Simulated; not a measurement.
# Formation energy and levels of the substitutional impurity Hf_C in C (Fd-3m)

Aim: at which Fermi levels does Hf_C in C (Fd-3m) change its charge? The model is a cell of 128 host atoms with 1 C taken out and 1 Hf put in.

Program: an electronic-structure code. Level of theory: place-levels on PBEsol runs: charge-transition levels and formation energies with image-charge correction and potential alignment at the atomic sites; PAW set soft_1. Results are calculated unless marked as measured.

The experiments to compare with:

“Enhanced Electron Emission Performance and Air‐Surface Stability in ScO‐Terminated Diamond for Thermionic Energy Converters” (2024, pmc:11600692) quotes from earlier work for C, diamond (bulk crystal): band gap (experimental band gap used as input) 5.47 eV [Literature experimental gap used as input, no source or temperature given; indirect gap …].

In doubt: warnings of the run leave room for a lower electronic state (in some of the runs), so energies may not be the lowest and differences between runs may mislead.

## Step 1: Starting point

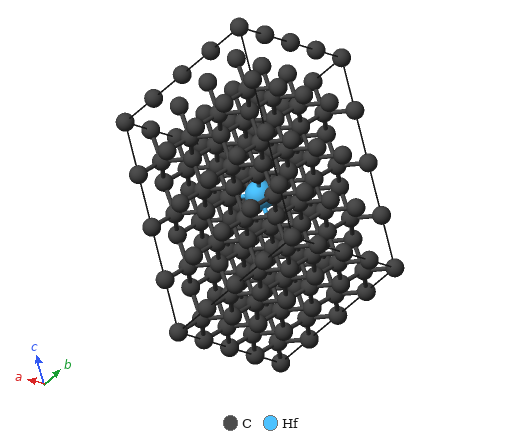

The cell as given, slightly off an axis (carbon dark grey, hafnium blue). Bonds to atoms that aren't drawn are left out. Some periodic images of atoms are drawn too.

The cell holds 128 atoms: 127 C and 1 Hf. Cell: a = 10.052 Å, b = 10.052 Å, c = 10.052 Å, α = 60.0°, β = 60.0°, γ = 60.0°. It derives from C (space group Fd-3m). Nearest the centre at fractional (0.500, 0.500, 0.500): Hf85 at 0.00 Å, C86 at 1.54 Å, C54 at 1.54 Å, C78 at 1.54 Å, C84 at 1.54 Å, C53 at 2.51 Å, C55 at 2.51 Å, C83 at 2.51 Å.

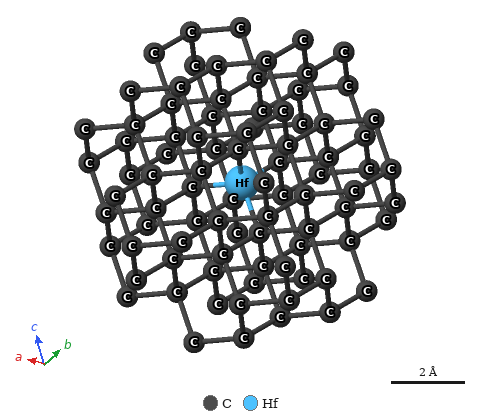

The atoms within 5 Å of the centre.

The host's dielectric constants go in as inputs: 5.87 for the electrons alone, 5.87 with the ions, from a response run on this crystal (DFPT, PBEsol) at that run's own cell.

The cell's shortest repeat is 10.1 Å.

## Step 2: What was run first

Levels follow from differences of total energies between charge states, each relaxed by itself.

Each atom starts 0.05 Å or so off its site in a random direction: a symmetric start keeps its symmetry, and would miss off-centre moves and Jahn–Teller distortions. Forces are taken at one point at (¼, ¼, ¼). The cell holds 1 electron more than the neutral one, with a uniform background that keeps it neutral on the whole. The electron count is odd, so at least one spin is unpaired; this run locks the moment at 1 μB.

The sampling was tested on the host first: at the k-points planned (1x1x1 shifted 0.25 0.25 0.25) its energy lies 0.034 eV an atom from the dense-mesh value, so the final energies take a denser sampling.

One of the inputs; charge, spin and start change from state to state.

qm1_M1.relax/input.yaml

```yaml
crystal:
  lattice:
    - [0.0, 7.10752372, 7.10752372]
    - [7.10752372, 0.0, 7.10752372]
    - [7.10752372, 7.10752372, 0.0]
  atoms:
    - { symbol: C, position: [0.0, 0.0, 0.0] }
    - { symbol: C, position: [0.0625, 0.0625, 0.0625] }
[... 50 atom lines left out ...]
    - { symbol: C, position: [0.25, 0.5, 0.5] }
    - { symbol: C, position: [0.3125, 0.5625, 0.5625] }
    - { symbol: C, position: [0.25, 0.5, 0.75] }
    - { symbol: C, position: [0.3125, 0.5625, 0.8125] }
[... 4 atom lines left out ...]
    - { symbol: C, position: [0.25, 0.75, 0.5] }
[... 15 atom lines left out ...]
    - { symbol: C, position: [0.5, 0.25, 0.5] }
    - { symbol: C, position: [0.5625, 0.3125, 0.5625] }
    - { symbol: C, position: [0.5, 0.25, 0.75] }
    - { symbol: C, position: [0.5625, 0.3125, 0.8125] }
[... 2 atom lines left out ...]
    - { symbol: C, position: [0.5, 0.5, 0.25] }
    - { symbol: C, position: [0.5625, 0.5625, 0.3125] }
    - { symbol: Hf, position: [0.5, 0.5, 0.5] }
    - { symbol: C, position: [0.5625, 0.5625, 0.5625] }
    - { symbol: C, position: [0.5, 0.5, 0.75] }
[... 3 atom lines left out ...]
    - { symbol: C, position: [0.5, 0.75, 0.25] }
    - { symbol: C, position: [0.5625, 0.8125, 0.3125] }
    - { symbol: C, position: [0.5, 0.75, 0.5] }
[... 15 atom lines left out ...]
    - { symbol: C, position: [0.75, 0.25, 0.5] }
[... 5 atom lines left out ...]
    - { symbol: C, position: [0.75, 0.5, 0.25] }
[... 1 atom line left out ...]
    - { symbol: C, position: [0.75, 0.5, 0.5] }
[... 10 atom lines left out ...]
    - { symbol: C, position: [0.8125, 0.8125, 0.8125] }
  host:
    repeats: [4, 4, 4]
    atoms:
      - { symbol: C, position: [0.0, 0.0, 0.0] }
      - { symbol: C, position: [0.25, 0.25, 0.25] }
total_charge: -1
basis:
  ecutwfc: 420
  xc_grid: 2
hamiltonian:
  xc: pbesol
  pseudopotentials: { kind: paw, paw: { folder: soft_1 }, xc_functional: pbe }
kpoints:
  mp_grid: { grid: [1, 1, 1], shift: [0.25, 0.25, 0.25] }
magnetization:
  spin_polarized: true
  initial_magnetization: 1
  spin_locking: { lock_magnetization: hard }
scf:
  occupations: { method: fixed }
  max_iter: 100
output:
  forces: true
  charged_corrections:
    epsilon: 5.87
    static_epsilon: 5.87
    defect_position: [0.5, 0.5, 0.5]
relax:
  f_tol: 0.02
  max_steps: 80
  random_displacement: { amplitude: 0.05, seed: 563 }
checkpoint:
  write: "../qm1_M1.relax.run"
  compress: false
  write_wavefunctions: true
  write_every: 100000
```

On the command line:

```bash
> dft run input.yaml --threads 4 --pin off --max-ram 7536MiB --backend cpu --events-out ev --progress --plain --runs-dir out
```

Defect states can disperse in a cell of this size, so the energy is taken again at a 2×2×2 shifted mesh, on the relaxed structure.

The run of this state that the levels use, under PBEsol:

qm1_M1.point/input.yaml

```yaml
crystal:
  checkpoint: "../qm1_M1.relax.run"
  host: checkpoint
total_charge: -1
basis:
  ecutwfc: 420
  xc_grid: 2
hamiltonian:
  xc: pbesol
  pseudopotentials: { kind: paw, paw: { folder: soft_1 }, xc_functional: pbe }
kpoints:
  mp_grid: { grid: [2, 2, 2], shift: [0.5, 0.5, 0.5] }
magnetization:
  spin_polarized: true
  initial_magnetization: 1
  spin_locking: { lock_magnetization: hard }
scf:
  occupations: { method: fermi_dirac, width: 0.01 }
  max_iter: 100
output:
  forces: true
  eigenvalues: true
  charged_corrections:
    epsilon: 5.87
    static_epsilon: 5.87
    defect_position: [0.5, 0.5, 0.5]
  eigenstates: { localisation: true }
  populations: true
  efg: {}
  band_densities: [{ bands: [v1, v1] }, { bands: [c1, c1] }]
  write_density: true
  write_potential: true
  volumetric_format: npy
  elf: true
checkpoint:
  read: "../qm1_M1.relax.run"
  write: "../qm1_M1.point.run"
  compress: false
  write_wavefunctions: false
  write_every: 100000
```

Relaxations under PBEsol at one point at (¼, ¼, ¼); times on 4 threads of Arm Neoverse V1, shared host:

```csv
charge,moment (μB),occupations,outcome,steps,largest displacement against the far atoms (Å),time
−1,1,fixed,converged,9,0.39,5.6 min
0,0,fixed,converged,10,0.44,2.7 min
+1,1,fixed,converged,15,0.47,9 min
```

Single points under PBEsol at a 2×2×2 shifted mesh; times on 4 threads of Arm Neoverse V1, shared host:

```csv
charge,moment (μB),occupations,outcome,time
−1,1,fermi-dirac,converged,5.1 min
0,0,fermi-dirac,converged,2.2 min
+1,1,fermi-dirac,converged,4.6 min
```

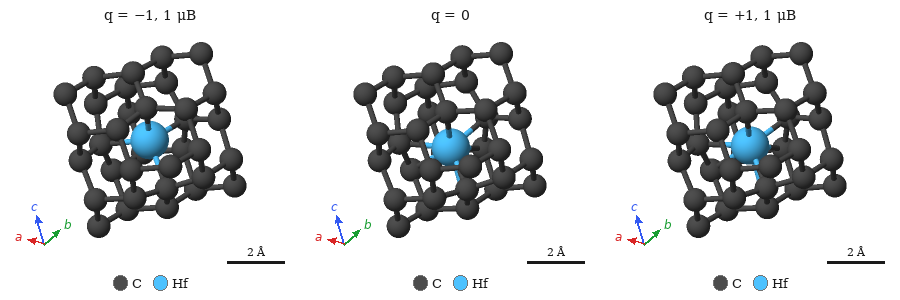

The structures near the centre after relaxation with PBEsol, by charge.

Distances (Å) from Hf85 to the nearest atoms after relaxation with PBEsol:

```csv
charge,moment (μB),1.,2.,3.,4.,5.,6.
−1,1,C 1.90,C 1.90,C 1.91,C 1.92,C 2.54,C 2.54
0,0,C 1.87,C 1.87,C 1.87,C 2.08,C 2.24,C 2.24
+1,1,C 1.89,C 1.89,C 1.89,C 2.07,C 2.24,C 2.24
```

## Step 3: place-levels, PBEsol

A charged cell interacts with its images and the background, and its potential has another zero than the host's. place-levels removes the first by a point-charge model, screened by the static dielectric constant since the ions have relaxed around the charge, and the second by comparing potentials at atoms far from the defect.

The host is a run of the defect-free crystal in the same cutoffs, grids and k-points, so that basis and sampling errors cancel in part in the differences. The host is run in a cell of 2 atoms on a matching mesh. Its band edges are searched through the zone by a band path, so the gap is smaller than, or equal to, that on the mesh. Chemical potentials are energies per atom of C (diamond) and Hf (hcp), run with the same functional and cutoff. Carbon is taken as diamond, which semilocal functionals can put about 0.1 eV an atom over graphite.

levels.point.yaml

```yaml
host:
  run: host.point.run
states: [qm1_M1.point.run, q0.point.run, qp1_M1.point.run]
geometry_from:
  qm1_M1.point.run: qm1_M1.relax.run
  q0.point.run: q0.relax.run
  qp1_M1.point.run: qp1_M1.relax.run
  host.point.run: host.relax.run
chemical_potentials:
  C:
    energy: -246.668769
    dataset: "<sha256 of the dataset>"
  Hf:
    energy: -15598.803721
    dataset: "<sha256 of the dataset>"
epsilon: 5.87
static_epsilon: 5.87
vertical:
  - { from: qm1_M1.point.run, to: qm1_M1.point_neutral.run }
  - { from: qp1_M1.point.run, to: qp1_M1.point_neutral.run }
```

On the command line:

```bash
> dft place-levels levels.point.yaml -- --threads 4 --pin off --max-ram 7536MiB
```

Numbers of over 12 decimals in the logs are rounded to 6 here.

Output:

```text
[... repeated set-up lines and file paths are left out, and long positions are rounded to six places ...]
(+1/0) 0.218 eV above the valence edge, 3.802 eV under the conduction edge
(0/-1) 4.020 eV above the valence edge (+4.124 eV without the band-filling correction), 0.000 eV under the conduction edge
formation energy of charge +1: +13.190 eV with the Fermi level at the valence edge
formation energy of charge 0: +13.409 eV with the Fermi level at the valence edge
formation energy of charge -1: +17.428 eV with the Fermi level at the valence edge
vertical -1 to 0: no energy, since no alignment is typed
  the change from vertical[0].from (qm1_M1.point.run) to vertical[0].to (qm1_M1.point_neutral.run): by its potential at epsilon 5.87 it stands at 0.502 0.501 0.506, with an rms radius of about 2.3 Å (1.3 1.3 1.4 Å across the planes of the cell's vectors); [...]
vertical +1 to 0: no energy, since no alignment is typed
  the change from vertical[1].from (qp1_M1.point.run) to vertical[1].to (qp1_M1.point_neutral.run): by its potential at epsilon 5.87 it stands at 0.476 0.474 0.561, with an rms radius of about 2.6 Å (1.6 1.6 1.3 Å across the planes of the cell's vectors); [...]
  edges by pbesol, gap 4.020 eV; the host is sampled to repeats of 20.10 Å
  the defect's cells are sampled to repeats of 20.10 Å, like sampling
  charge +1: -46926.0806 eV with its correction of +0.819 eV, at epsilon 5.87, aligned at sites: +0.4231 eV, mean over 41 atomic sites at or beyond 5.03 Å from the defect at [0.5000, 0.5000, 0.5000], with -0.000000 for the charge's moments and without [...]
  charge 0: +0.000 eV for its dipole among its images, +0.000 omitted
  charge -1: -46894.6705 eV with its correction of -0.146 eV, at epsilon 5.87, aligned at sites: +0.5414 eV, mean over 41 atomic sites at or beyond 5.03 Å from the defect at [0.5000, 0.5000, 0.5000], with +0.000000 for the charge's moments and without [...]
  states[0] (qm1_M1.point.run): levels filled in part (TS 0.003 eV): its energy is of no whole electron's
  of states[2] (qp1_M1.point.run): it parts from the run at its places by a charge that spreads by about 1.6 Å along one vector (1.4 Å or more is wide), by its potential at epsilon 5.87, taken for that of held ions (one typed too small widens it), where the [...]
  of states[1] (q0.point.run): its alignment with the host at atomic sites is doubtful: the mean over the far sites moves by +0.0503 eV from their farther parts to their nearer, more than 0.05 eV. [...]
  of states[0] (qm1_M1.point.run): a band-filling correction moves a carrier to the host's band edge, which changes its energy by -0.104 eV; [...]
  vertical[0].from (qm1_M1.point.run): levels filled in part (TS 0.003 eV): its energy is of no whole electron's
  of vertical[1].from (qp1_M1.point.run): it parts from the run at its places by a charge that spreads by about 1.6 Å along one vector (1.4 Å or more is wide), by its potential at epsilon 5.87, taken for that of held ions (one typed too small widens it), [...]
```

Run time: 0.56 s. Hardware: 4 threads of Arm Neoverse V1, shared host.

Levels between the charges placed, in eV above the valence top:

```csv
,gap (eV),(+1/0),(0/−1)
PBEsol,4.02,0.22,4.02
```

Corrections by state:

```csv
charge,moment (μB),image terms and alignment (eV),band filling (eV),ε used,"over the lowest of its charge, as the program ranks them, band filling apart (eV)"
+1,1.0,0.819,-,5.87,0.000
0,0.0,0.000,-,-,0.000
−1,1.0,-0.146,-0.104,5.87,0.000
```

The charged structures listed were also run neutral, and place-levels reads from each pair, by the potential or the spins, how wide the charge is by which they differ; that can be the carrier of either run.

```csv
charge,rms radius (Å),spread where it is widest against the cell (Å),wide from (Å),reading
+1,2.6,1.62,1.42,wide
−1,2.3,1.38,1.42,narrow
```

The neutral runs of these pairs need not share the spin of the lowest neutral state, and very wide values only mean spread over the cell.

From the program's caveats on the states, each cut to its opening words:

- charge +1 (1 μB): it parts from the run at its places by a charge that spreads by about 1.6 Å along one vector (1.4 Å or more is wide), by its potential at epsilon 5.87, taken [...]
- charge 0: its alignment with the host at atomic sites is doubtful: the mean over the far sites moves by +0.0503 eV from their farther parts to their nearer, more than [...]
- charge −1 (1 μB): a band-filling correction moves a carrier to the host's band edge, which changes its energy by -0.104 eV
- charge −1 (1 μB): its alignment with the host at atomic sites is doubtful: the mean over the far sites moves by +0.0612 eV from their farther parts to their nearer, more than [...]

Chemical potentials of the elements' reference phases, run alike. Formation energy by charge state (elemental references; gap 4.02 eV):

```csv
charge,at valence top (eV),at conduction bottom (eV),correction included (eV)
+1,13.19,17.21,0.82
0,13.41,13.41,0.00
−1,17.43,13.41,-0.25
```

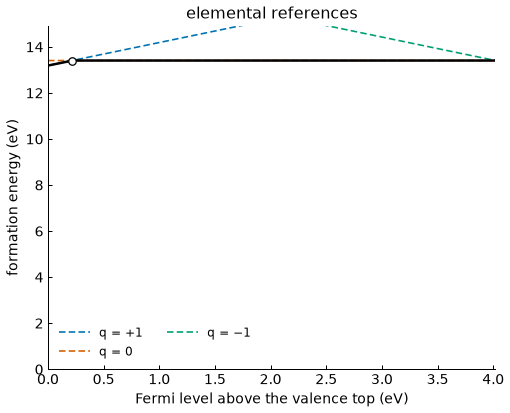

Formation energy against Fermi level; the thick line follows the lowest charge state and circles mark the transition levels.

## Step 4: The same at the relaxations' own k-points

The relaxations' own energies give the levels at their sampling, for comparison.

levels.relax_mesh.yaml

```yaml
host:
  run: host.relax.run
states: [qm1_M1.relax.run, q0.relax.run, qp1_M1.relax.run]
chemical_potentials:
  C:
    energy: -246.668769
    dataset: "<sha256 of the dataset>"
  Hf:
    energy: -15598.803721
    dataset: "<sha256 of the dataset>"
```

On the command line:

```bash
> dft place-levels levels.relax_mesh.yaml -- --threads 4 --pin off --max-ram 7536MiB
```

Output:

```text
(+1/0) 0.159 eV above the valence edge, 3.852 eV under the conduction edge
[...]
formation energy of charge +1: +12.395 eV with the Fermi level at the valence edge
formation energy of charge 0: +12.553 eV with the Fermi level at the valence edge
formation energy of charge -1: +16.623 eV with the Fermi level at the valence edge
  edges by pbesol, gap 4.011 eV; the host is sampled to repeats of 10.05 Å
[... the lines on each state left out ...]
```

Wall time 0.18 s (4 threads).

Levels between neighbouring charges, in eV above the valence top:

```csv
,gap (eV),(+1/0),(0/−1)
"one point at (¼, ¼, ¼)",4.01,0.16,4.07
a 2×2×2 shifted mesh,4.02,0.22,4.02
```

Going from one point at (¼, ¼, ¼) to a 2×2×2 shifted mesh moves the levels that carry no band-filling term by up to 0.06 eV and formation energies against the elements by up to 0.86 eV; band-filling terms, which differ between samplings, are in these energies.

## Step 5: Summary of results

```json
{
 "gap of the host": "4.02 eV (PBEsol)",
 "level (plus 1/0)": "0.22 eV above the valence top",
 "level (0/minus 1)": "4.02 eV above the valence top, at the conduction bottom (4.12 eV above the valence top without the band-filling term)",
 "lowest of the charges placed, just above the valence top (0.02 eV)": "+1",
 "lowest of the charges placed, just below the conduction bottom (0.02 eV)": "0",
 "lowest formation energy at mid-gap of the charges run, elemental references": "13.41 eV"
}
```

In words: Of the charges placed (−1, 0 and +1), the lowest changes at 0.22 eV (+1/0) above the valence top, in a gap of 4.02 eV. (+1/0) lies nearer to a band edge than the share of the finite-size correction in it (0.82 eV), and that correction holds for a localised charge alone. Charges above +1 were not placed, so these runs say nothing of levels that involve them. States placed: +1 at 1 μB; 0 at 0 μB; −1 at 1 μB. Other spin states or structures, where not listed, weren't placed. The program finds carriers beyond a band edge of the host and adds a band-filling term at charge −1 (-0.10 eV); steps to such a charge show no bound level, and a defect level inside a band would be read the same way. Hf is taken at its element; compounds, which aren't counted here, bound the chemical potentials and would shift these formation energies. Going from one point at (¼, ¼, ¼) to a 2×2×2 shifted mesh moves the levels that carry no band-filling term by up to 0.06 eV and formation energies against the elements by up to 0.86 eV; band-filling terms, which differ between samplings, are in these energies. The program doubts the alignment of potentials for at least one state, a sign that the cell is small. Limits: PBEsol makes the gap too small and tends to spread out bound carriers; spin–orbit coupling, which can matter with heavy atoms, is left out; force components of up to 0.46 eV/Å remain in a run at the final settings.

Calculation against experiment:

| quantity | measured | PBEsol |
| --- | --- | --- |
| band gap (least gap of the host) (eV) | 5.47 | 4.02 (-1.45 eV) |

Measured values from pmc:11600692 (2024).

How well it matches: The band gap is off by -1.45 eV. Local and semilocal functionals usually give gaps below the measured ones. Zero-point and thermal motion shift the measured gap.

[Logs are printed without paths, hosts, clocks, repeated set-up lines and the standing remarks that a program may print on its own settings, such as how far it seeks lower states.]

[Hosts, paths, dates, database ids (printed as entryN), source tags and the programs' standing remarks are cut or masked in the printed files.]

[Where a table of states has a column of steps, it counts the stored structures, which are thinned; the runs took as many ionic steps or more.]

[A defect's name tells the site on which it was built; relaxed atoms can leave that site.]

[For some hosts the program warned that the k-mesh of the response run may be too coarse for force constants and the static dielectric constant; such warnings are not shown here.]
